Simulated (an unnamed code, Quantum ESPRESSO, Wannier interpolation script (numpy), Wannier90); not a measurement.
# BaBi3: intrinsic spin Hall effect

Aim: the intrinsic spin Hall conductivity of BaBi3 and its change with filling.

Program: the unnamed code. Level of theory: PBE, plane waves, spinors with spin–orbit coupling; Wannier interpolation. Results are calculated unless marked as measured.

### Step 1. The structure

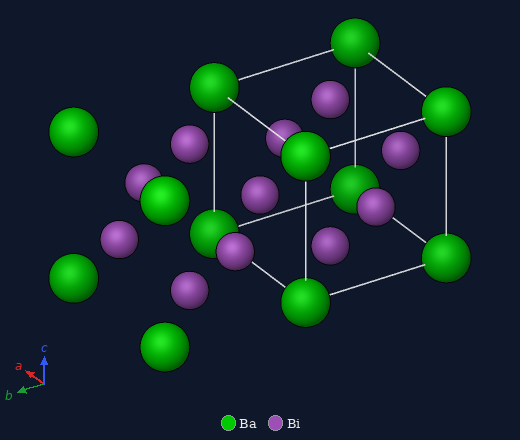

Start, viewed from a free direction; barium green, bismuth purple. 1×2×1 cells are drawn. Some periodic images of atoms are drawn too.

The cell is taken from the Materials Project. The cell comes from a database of computed structures and need not be a phase that has been made.

### Step 2. The state with spin–orbit coupling

Without spin–orbit coupling the spin Hall conductivity of a non-magnetic crystal vanishes, so the run uses two-component states. It also sets the energy scale for the windows of the Wannier step. A path through the zone is solved too, as a test for the model.

Contents of input.yaml:

```yaml
crystal:
  lattice:
    - [5.15243152, 0.0, 0.0]
    - [0.0, 5.15243152, 0.0]
    - [0.0, 0.0, 5.15243152]
  atoms:
    - { symbol: Ba, position: [0.0, 0.0, 0.0] }
    - { symbol: Bi, position: [0.0, 0.5, 0.5] }
    - { symbol: Bi, position: [0.5, 0.0, 0.5] }
    - { symbol: Bi, position: [0.5, 0.5, 0.0] }
kpoints:
  mp_grid: { grid: [4, 4, 4] }
  band_path:
    path:
      - [0.0, 0.0, 0.0]
      - [0.0, 0.5, 0.0]
      - [0.5, 0.5, 0.0]
      - [0.0, 0.0, 0.0]
      - [0.5, 0.5, 0.5]
      - [0.0, 0.5, 0.0]
    npoints: 15
scf:
  occupations: { method: fermi_dirac, width: 0.05 }
  n_extra_bands: 27
  max_iter: 120
hamiltonian:
  xc: pbe
magnetization:
  noncollinear: true
  spin_orbit: true
output:
  write_bands: true
  eigenvalues: true
checkpoint:
  write: ck
```

Launch:

```console
dft run input.yaml --threads 4 --pin off --max-ram 9216MiB --backend cpu --events-out ev --progress --plain --runs-dir out
```

Numbers of over 12 decimals in the logs are rounded to 6 here.

What it wrote:

```text
scf.n_extra_bands = 27 over 55 filled bands (N_el = 55.0): the run solves 82 bands
Engine: dft, aarch64-unknown-linux-gnu
Pseudopotentials: kind: paw_fr
Pseudopotential: Ba, paw_fr, valence charge 10, recommended cutoff 420 eV (normal), Ba.paw#standard-fr
Pseudopotential: Bi, paw_fr, valence charge 15, recommended cutoff 420 eV (normal), Bi.paw#standard-fr
Functional definition: PBE
  parameter kappa = 0.804
  parameter beta = 0.066725
  exchange = pbe_x(kappa = kappa, mu = beta*pi^2/3)
  correlation = pbe_c(beta = beta)
non-collinear run that drives no moment, with spin-orbit: no starting moment large enough to seed its density (crystal.atoms[].spin), no starting occupations that ask for one, no magnetisation constraint and no magnetic field, so the semilocal B_xc is pinned to zero
Crystal: 4 atoms, lattice volume = 136.784 Å³
Basis set: ecut = 420 eV, 2721 PW (Γ)
Bands: 82, of which v1, the nominal top of the filled ones, is band 55 counted from 1 (54 counted from 0)
Symmetry: 48 space group operations + 48 with time reversal
Magnetic group: BNS 221.93 (UNI 1595), of the structure as read, at distance tolerance 5.2e-5 Å
k-points: 10 of 64
Projection manifold: j_resolved (fully-relativistic pseudo-atomic orbitals)
Non-local potential: Ba, projectors of the file, l = 0: 3, l = 1: 4, l = 2: 4, l = 3: 4
Non-local potential: Bi, projectors of the file, l = 0: 2, l = 1: 4, l = 2: 4, l = 3: 4
PAW form: soft (Blöchl's): semilocal exchange-correlation on the pseudo side does not see the compensation charge
PAW one-centre angular grid: Ba, 194 points (default); XC on 64 Gauss nodes
PAW one-centre angular grid: Bi, 590 points (default); XC on 96 Gauss nodes
Initial density: superposition of atomic densities (chi_scale 0.1, normalization cell, long waves kept (reshape's long-wave potential 0.00 eV rms))
Initial wavefunctions: pseudopotential atomic-orbital guess
Functional: x = pbe(κ = 0.804, μ = 0.219515), c = pbe(β = 0.066725)
SCF iter   1: F=—  HF=-43273.632409 eV  |F-HF|=—  |Δ(HF+E_count)|=         —  Δρ=3.19e-2  dr2=6.14e0  dr2_m=0.00e0 (ungated)  ethr=3.10e-3  |M|=0.00e0 ∫|m|=0.00e0 μB  |m|>n=0.0e0 m-floor=0.0e0 τ_xc=0.0e0  β_m=0.30  ⟨swp⟩=10.5  Hψ=2507  notcnv=0  defer=90
preconditioner: auto → Resta (q_TF=auto, 2.344 Å⁻¹)  ε∞=2.6  [insulator: Δε(μ)=0.164 eV  Ē_g=18.499 eV  σ=0.050 eV  W_gap=0.59  n_scr=26 (ndim 8)  ℏωp=23.1 eV  f_vac=0.000  D(μ)=1.77/eV (n_scr^D=6)  ε∞_Penn≈2.6]
spin=Noncollinear: Resta preconditioning applied to the charge; magnetization (m_x, m_y, m_z) channels mix plain (no charge-response kernel on spin).
SCF iter   2: F=—  HF=-43272.230841 eV  |F-HF|=—  |Δ(HF+E_count)|=    1.40e0  Δρ=1.69e-2  dr2=1.65e0  dr2_m=0.00e0 (ungated)  ethr=3.10e-3  |M|=0.00e0 ∫|m|=0.00e0 μB  |m|>n=0.0e0 m-floor=0.0e0 τ_xc=0.0e0  β_m=0.46  ⟨swp⟩=3.1  Hψ=603  notcnv=0  defer=168
preconditioner: auto → Kerker (q_TF=auto, 2.344 Å⁻¹)  [metal: Δε(μ)=0.067 eV  Ē_g=10.461 eV  σ=0.050 eV  W_gap=0.29  n_scr=26 (ndim 8)  ℏωp=14.5 eV  f_vac=0.000  D(μ)=3.54/eV (n_scr^D=26)]
spin=Noncollinear: Kerker preconditioning applied to the charge; magnetization (m_x, m_y, m_z) channels mix plain (no charge-response kernel on spin).
SCF iter   3: F=—  HF=-43271.710985 eV  |F-HF|=—  |Δ(HF+E_count)|=   5.20e-1  Δρ=3.48e-3  dr2=2.99e-2  dr2_m=0.00e0 (ungated)  ethr=2.99e-3  |M|=0.00e0 ∫|m|=0.00e0 μB  |m|>n=0.0e0 m-floor=0.0e0 τ_xc=0.0e0  β_m=0.67  ⟨swp⟩=3.6  Hψ=604  notcnv=0  defer=170
SCF iter   4: F=—  HF=-43271.708370 eV  |F-HF|=—  |Δ(HF+E_count)|=   2.62e-3  Δρ=1.39e-3  dr2=6.30e-3  dr2_m=0.00e0 (ungated)  ethr=5.44e-5  |M|=0.00e0 ∫|m|=0.00e0 μB  |m|>n=0.0e0 m-floor=0.0e0 τ_xc=0.0e0  β_m=0.80  ⟨swp⟩=3.3  Hψ=681  notcnv=0  defer=166
SCF iter   5: F=—  HF=-43271.707298 eV  |F-HF|=—  |Δ(HF+E_count)|=   1.07e-3  Δρ=4.60e-4  dr2=7.52e-4  dr2_m=0.00e0 (ungated)  ethr=1.15e-5  |M|=0.00e0 ∫|m|=0.00e0 μB  |m|>n=0.0e0 m-floor=0.0e0 τ_xc=0.0e0  β_m=0.90  ⟨swp⟩=2.0  Hψ=400  notcnv=0  defer=166
SCF iter   6: F=—  HF=-43271.707244 eV  |F-HF|=—  |Δ(HF+E_count)|=   5.44e-5  Δρ=1.20e-4  dr2=3.54e-5  dr2_m=0.00e0 (ungated)  ethr=1.37e-6  |M|=0.00e0 ∫|m|=0.00e0 μB  |m|>n=0.0e0 m-floor=0.0e0 τ_xc=0.0e0  β_m=0.95  ⟨swp⟩=2.1  Hψ=419  notcnv=0  defer=166
SCF iter   7: F=—  HF=-43271.707285 eV  |F-HF|=—  |Δ(HF+E_count)|=   4.10e-5  Δρ=2.69e-5  dr2=1.21e-6  dr2_m=0.00e0 (ungated)  ethr=6.43e-8  |M|=0.00e0 ∫|m|=0.00e0 μB  |m|>n=0.0e0 m-floor=0.0e0 τ_xc=0.0e0  β_m=0.97  ⟨swp⟩=2.2  Hψ=506  notcnv=0  defer=166
SCF iter   8: F=—  HF=-43271.707285 eV  |F-HF|=—  |Δ(HF+E_count)|=   5.43e-7  Δρ=8.88e-6  dr2=2.24e-7  dr2_m=0.00e0 (ungated)  ethr=1.82e-10  |M|=0.00e0 ∫|m|=0.00e0 μB  |m|>n=0.0e0 m-floor=0.0e0 τ_xc=0.0e0  β_m=0.99  ⟨swp⟩=14.4  Hψ=2507  notcnv=0
SCF iter   9: F=-43271.707285 eV  HF=-43271.707285 eV  |F-HF|=2.36e-9  |Δ(HF+E_count)|=   2.69e-8  Δρ=1.59e-6  dr2=6.13e-9  dr2_m=0.00e0 (ungated)  ethr=1.82e-10  |M|=0.00e0 ∫|m|=0.00e0 μB  |m|>n=0.0e0 m-floor=0.0e0 τ_xc=0.0e0  ⟨swp⟩=4.8  Hψ=1113  notcnv=0
SCF 1 converged in 9 iterations: F = -43271.707285 eV  dr2 = 6.13e-9
  greatest PAW one-centre occupation: 0.986 electrons in one spin orbital (limit 2), on the Bi atom at site 1 (counted from 0), in its partial waves of l = 2
NSCF: frozen V_eff on 76 k-points
SCF converged after 9 iterations
Magnetization: |M| = 0.0000 μB,  M = (+0.0000, +0.0000, +0.0000) μB
Absolute magnetization: 0.0000 μB (∫|m|)
  site 0: m = (+0.0000, +0.0000, +0.0000) μB, |m| = 0.0000 μB  (R = 1.50 Å)
  site 1: m = (+0.0000, +0.0000, +0.0000) μB, |m| = 0.0000 μB  (R = 1.50 Å)
  site 2: m = (+0.0000, +0.0000, +0.0000) μB, |m| = 0.0000 μB  (R = 1.50 Å)
  site 3: m = (+0.0000, +0.0000, +0.0000) μB, |m| = 0.0000 μB  (R = 1.50 Å)
Free energy (F): -43271.707285 eV
Harris-Foulkes:  -43271.707285 eV  (|F-HF|=2.36e-9)
Internal energy: -43271.691103 eV  (E = F + TS)
E sigma→0 (E₀):  -43271.699194 eV
Entropy (-TS):   -0.016182 eV (-4.045 meV/atom)
Fermi energy:    10.516957 eV
--- Per-component energies (eV) ---
  E_band       = -308.380768
  E_kinetic    = 1082.217538
  E_local      = -4770.660026  (includes V_loc(G=0)·N_el)
  E_nonlocal   = 1737.568658
  E_hartree    = 1555.925929
  E_xc         = -624.132790
  E_vxc        = -570.682683  (∫ρ·V_xc dr)
  E_paw        = -37348.449643  (= ΣΔE_a)
  E_vpaw       = -898.674319  (= ΣTr[D̂ρ^β])
  E_aug_tail   = -0.001145  (compensation charges beyond the density's cutoff)
  E_ewald      = -4904.159626
  E_smearing   = -0.016182  (= −TS)
  E_closure    = 0.000000  (closes the sum)
  Σ components = -43271.707285   (vs F -43271.707285, Δ=0.00e0)
--- Band table (eV; the first three rows and the last of 10) ---
  k-point 0: bands = [... 51 lower, 10.6079, 10.6079, 10.6079, 11.4765, 11.4765, 11.6774, 11.6774, 12.3441, ... 23 higher]
  k-point 1: bands = [... 51 lower, 9.6079, 9.8062, 9.8062, 10.6495, 10.6495, 11.0110, 11.0110, 12.4283, ... 23 higher]
  k-point 2: bands = [... 51 lower, 8.7266, 9.0156, 9.0156, 10.4383, 10.4383, 10.5455, 10.5455, 11.5194, ... 23 higher]
  k-point 9: bands = [... 51 lower, 7.9697, 12.4135, 12.4135, 13.1038, 13.1038, 13.1038, 13.1038, 13.2708, ... 23 higher]
```

Wall time 48 s (4 threads of Arm Neoverse V1, shared host); peak memory 1.4 GiB; 3.2 min of CPU time.

The column dr2 measures how far the density is from self-consistency, as an energy; F and HF (Harris–Foulkes) agree once it is small.

Numbers from this step:

```
Fermi energy : 10.52 eV
```

The run, held to time reversal, converged; its Fermi energy lies at 10.52 eV on this program's zero.

### Step 3. Overlaps and projections

Hall sums need up to millions of k-points, far too many to solve directly. Wannier functions carry the Hamiltonian from a coarse mesh to any point. States in the frozen window are kept exactly on the mesh, and the wide outer window gives the s and p orbitals states to project on.

Trial orbitals: Ba 6s, Ba 6p, Ba 5d, Bi 6s and Bi 6p (42 spinor functions). The windows are counted from the Fermi energy of the run before: outer to 23.6 eV above it, frozen to 2.0 eV.

input.yaml, the sections that differ from step 2:

```yaml
kpoints:
  mp_grid: { grid: [4, 4, 4] }
checkpoint:
  read: ck
output:
  wannier:
    kmesh: [3, 3, 3]
    projections:
      - { species: Ba, l: s, shell: 6 }
      - { species: Ba, l: p, shell: 6 }
      - { species: Ba, l: d, shell: 5 }
      - { species: Bi, l: s, shell: 6 }
      - { species: Bi, l: p, shell: 6 }
    seedname: w
    disentanglement: { window: [-1.6, 34.13], frozen_window: [-1.6, 12.52] }
# crystal, scf, hamiltonian, magnetization: as in step 2
```

What it wrote:

```text
Ba: the file doesn't list 5d, so it is added from the neutral free atom; the dataset's partial waves leave at most 2.6e-5 of an orbital's norm unspanned inside its sphere
Ba: the file doesn't list 6p, so it is added from the neutral free atom; the dataset's partial waves leave at most 7.6e-5 of an orbital's norm unspanned inside its sphere
[...]
Crystal: 4 atoms, lattice volume = 136.784 Å³
Basis set: ecut = 420 eV, 2721 PW (Γ)
Bands: 82, of which v1, the nominal top of the filled ones, is band 55 counted from 1 (54 counted from 0)
[... 1 set-up line left out ...]
[...]
k-points: 10 of 64
Projection manifold: j_resolved (fully-relativistic pseudo-atomic orbitals)
[...]
Stability of the state it starts from, as read at its close in the noncollinear treatment: not read negative (Ritz values of 1 − χ₀K, real part plus size of imaginary part, from 0.94 to 1.0, by its mixing steps under the symmetry group of the SCF that read it)
[...]
iter 1 solved again at ethr=1.50e-6 eV; its pass at ethr=3.10e-3 eV (dr2=8.24e-4 eV) is discarded
SCF iter   1: F=—  HF=-43271.707217 eV  |F-HF|=—  |Δ(HF+E_count)|=         —  Δρ=1.58e-6  dr2=4.93e-9  dr2_m=0.00e0 (ungated)  ethr=1.50e-6  |M|=0.00e0 ∫|m|=0.00e0 μB  |m|>n=0.0e0 m-floor=0.0e0 τ_xc=0.0e0  β_m=0.30  ⟨swp⟩=7.2  Hψ=3450  notcnv=0  defer=6
eigensolver tolerance schedule: the retry pair's looser diagonalisation over-reported the residual by 167012.69 of it (diagonalisation noise at an unbounded share of the residual, at the tolerance the schedule requests for it); recorded, not acted on — ethr = c·dr2/N_el stays at c = 1.0e-1
[...]
SCF iter   2: F=—  HF=-43271.707285 eV  |F-HF|=—  |Δ(HF+E_count)|=   6.83e-5  Δρ=1.34e-6  dr2=4.40e-9  dr2_m=0.00e0 (ungated)  ethr=8.97e-12  |M|=0.00e0 ∫|m|=0.00e0 μB  |m|>n=0.0e0 m-floor=0.0e0 τ_xc=0.0e0  β_m=0.51  ⟨swp⟩=11.9  Hψ=2467  notcnv=0
SCF iter   3: F=-43271.707285 eV  HF=-43271.707285 eV  |F-HF|=6.77e-10  |Δ(HF+E_count)|=  4.37e-10  Δρ=9.05e-7  dr2=2.12e-9  dr2_m=0.00e0 (ungated)  ethr=8.00e-12  |M|=0.00e0 ∫|m|=0.00e0 μB  |m|>n=0.0e0 m-floor=0.0e0 τ_xc=0.0e0  ⟨swp⟩=1.0  Hψ=883  notcnv=0
SCF 1 converged in 3 iterations: F = -43271.707285 eV  dr2 = 2.12e-9
[...]
NSCF: frozen V_eff on 6 k-points
WARN: eigensolver did not converge in 4 slots of this pass, the one above among them; of largest residual over every band (k=0): 4 band(s) unlocked (lowest unlocked band 78, counted from 0; max residual 6.95e-4 eV among the unlocked bands, 6.95e-4 eV over every band); of lowest unlocked band (k=0): band 78
the Wannier pass solved 6 of the 27 points of its mesh, and has the states at the others by symmetry: states obtained by the crystal's operations at points that were solved too leave a residual of 5.40e-13 eV (read by the count's bands and the next), within 5.56e-6 eV
[...]
SCF converged after 3 iterations
Magnetization: |M| = 0.0000 μB,  M = (+0.0000, +0.0000, +0.0000) μB
Absolute magnetization: 0.0000 μB (∫|m|)
  site 0: m = (+0.0000, +0.0000, +0.0000) μB, |m| = 0.0000 μB  (R = 1.50 Å)
  site 1: m = (+0.0000, +0.0000, +0.0000) μB, |m| = 0.0000 μB  (R = 1.50 Å)
  site 2: m = (+0.0000, +0.0000, +0.0000) μB, |m| = 0.0000 μB  (R = 1.50 Å)
  site 3: m = (+0.0000, +0.0000, +0.0000) μB, |m| = 0.0000 μB  (R = 1.50 Å)
Free energy (F): -43271.707285 eV
[...]
Internal energy: -43271.691104 eV  (E = F + TS)
E sigma→0 (E₀):  -43271.699194 eV
Entropy (-TS):   -0.016182 eV (-4.045 meV/atom)
Fermi energy:    10.516959 eV
[...]
--- Band table (eV; the first three rows and the last of 10) ---
  k-point 0: bands = [... 51 lower, 10.6079, 10.6079, 10.6079, 11.4765, 11.4765, 11.6774, 11.6774, 12.3441, ... 23 higher]
  k-point 1: bands = [... 51 lower, 9.6079, 9.8062, 9.8062, 10.6495, 10.6495, 11.0110, 11.0110, 12.4283, ... 23 higher]
  k-point 2: bands = [... 51 lower, 8.7266, 9.0156, 9.0156, 10.4383, 10.4383, 10.5455, 10.5455, 11.5194, ... 23 higher]
  k-point 9: bands = [... 51 lower, 7.9697, 12.4135, 12.4135, 13.1038, 13.1038, 13.1038, 13.1038, 13.2708, ... 23 higher]
```

The job ended after 49 s (4 threads; peak memory 1.5 GiB; 3 min of CPU time).

The run warns that some states missed the solver's threshold; the test on the path below shows whether that reached the model.

The run wrote the overlaps, projections and energies for the next step.

### Step 4. Sums over the zone

Now the model is summed over the zone. Several meshes show the convergence; the finer ones use the symmetry of the state to skip equivalent points.

A script picks the subspace from the projections, lowers the spread by a short descent, and takes spin and orbital operators from the orthonormalised projections. Pairs of states closer than 0.02 eV are damped in the spin and orbital sums (the key broadening serves the optics alone). Meshes are rounded to multiples of the Wannier mesh, and the results are averaged over the point group, which imposes its zeros and equalities. The tops of the windows are set anew from the energies on the Wannier mesh. The key l_leaves_out drops the listed p shells from the orbital operator. 

Contents of berry.in:

```
seed = w
model = projections
fermi_energy = 10.51696
temperature = 300
threads = 4
electrons = 17
meshes = 18 18 18  42 42 42  60 60 60
reduce_mesh = true
outer_window = -1.6 32.71
frozen_window = -1.6 12.52
subspace_iterations = 15
spread_steps = 150
start = atomic
l_leaves_out = 2  # p shells of the metals
broadening = 0.2
bands_file = bands.tsv
path = 0 0 0  0 0.5 0  0.5 0.5 0  0 0 0  0.5 0.5 0.5  0 0.5 0
check_window = 1.5
```

Launch:

```console
python berry.py berry.in
```

What it wrote:

```text
Wannier interpolation of Berry-phase quantities

 bands 174, functions 42, k-points 27 (3 3 3), neighbours 6
 states in the outer window: 120 to 132; frozen: 20 to 24
 subspace: Omega_I = 74.7865 A^2 after 15 iterations; least singular value of the projections 1.19e-01; spread descent 33 steps; share on the trial orbitals 0.9754
 total spread 113.2339 A^2
   n      centre (A)                     spread (A^2)
   1    0.0000    0.0000    0.0000     3.5236
   2    0.0000    0.0000    0.0000     3.5236
   3    0.0000    0.0000    0.0000     4.1554
   4    0.0000    0.0000    0.0000     4.1554
   5    0.0000    0.0000    0.0000     4.1542
   6    0.0000    0.0000    0.0000     4.1542
[...]
sums are averaged over 96 operations of the point group (48 with time reversal)
 Fermi level of the model for 17 electrons at 300 K: 10.5811 eV (+64 meV from the typed one)

 bands on the path within 1.5 eV of the Fermi level: miss against the run's own, r.m.s. 65.0 meV, largest 311 meV (1002 levels)
 model ready after 9 s

 anomalous Hall conductivity at the Fermi level (S/cm)
   mesh            T = 0: yz          zx          xy    |  T: yz          zx          xy       seconds   points summed
   18   18   18          0.0         0.0         0.0  |         0.0         0.0         0.0       6.7      5832
   42   42   42          0.0         0.0         0.0  |         0.0         0.0         0.0       3.8      3240
   60   60   60          0.0         0.0         0.0  |         0.0         0.0         0.0       8.8      7722
 mesh 18 18 18: spin Hall z:xy x:yz y:zx     373.1     373.1     373.1; orbital    1570.1    1570.1    1570.1; Nernst   0.000   0.000   0.000
 mesh 42 42 42: spin Hall z:xy x:yz y:zx     314.9     314.9     314.9; orbital    1569.3    1569.3    1569.3; Nernst   0.000   0.000   0.000
 mesh 60 60 60: spin Hall z:xy x:yz y:zx     333.3     333.3     333.3; orbital    1573.3    1573.3    1573.3; Nernst   0.000   0.000   0.000
 largest part removed by the averaging on the shifted mesh 18 18 18 (noise of model and mesh): ahc 0, shc 43, ohc 42

 at the Fermi level, T = 300 K: states below 16.999, density of states 2.397 /eV a cell
[...]
plasma energies xx yy zz (eV):    4.767    4.767    4.767
[...]
spin Hall conductivity ((hbar/e) S/cm); rows current, columns field
   x         0.0        0.0        0.0
             0.0        0.0      333.3
             0.0     -333.3        0.0
   y         0.0        0.0     -333.3
             0.0        0.0        0.0
           333.3        0.0        0.0
   z         0.0      333.3        0.0
          -333.3        0.0        0.0
             0.0        0.0        0.0
 orbital (atom-centred) Hall conductivity ((hbar/e) S/cm); rows current, columns field
   x         0.0        0.0        0.0
             0.0        0.0     1573.3
             0.0    -1573.3        0.0
   y         0.0        0.0    -1573.3
             0.0        0.0        0.0
          1573.3        0.0        0.0
   z         0.0     1573.3        0.0
         -1573.3        0.0        0.0
             0.0        0.0        0.0
[...]
done after 29 s
```

Wall time 29 s (4 threads); peak memory 0.41 GiB.

The model misses the run's bands near the Fermi energy by more than 50 meV r.m.s. or 400 meV, so its sums are not taken as properties.

Numbers from this step:

* least singular value of the projections: 0.1189
* miss along the path near the Fermi energy, r.m.s.: 0.06503 eV
* miss along the path near the Fermi energy, largest: 0.3111 eV

### Step 5. Outcome

```json
{
  "Hall conductivities": "none obtained"
}
```

**Reading.** No Hall value is taken from this chain: the model missed its limits, as told above.

[Logs and program files are shortened in this print: banners, set-up blocks, solver, clock and traceback lines can be left out without a mark of their own.]

[Logs are printed without paths, hosts, clocks, repeated set-up lines and the standing remarks that a program may print on its own settings, such as how far it seeks lower states.]

[Hosts, paths, dates, database ids (printed as entryN), source tags and the programs' standing remarks are cut or masked in the printed files.]

[Where a cell is said to come from a database of computed structures, the database is the Materials Project.]

[Lattice constants of own cells that a recipe calls measured were typed without a cited source.]

[This study's Quantum ESPRESSO runs used version 7.5.]
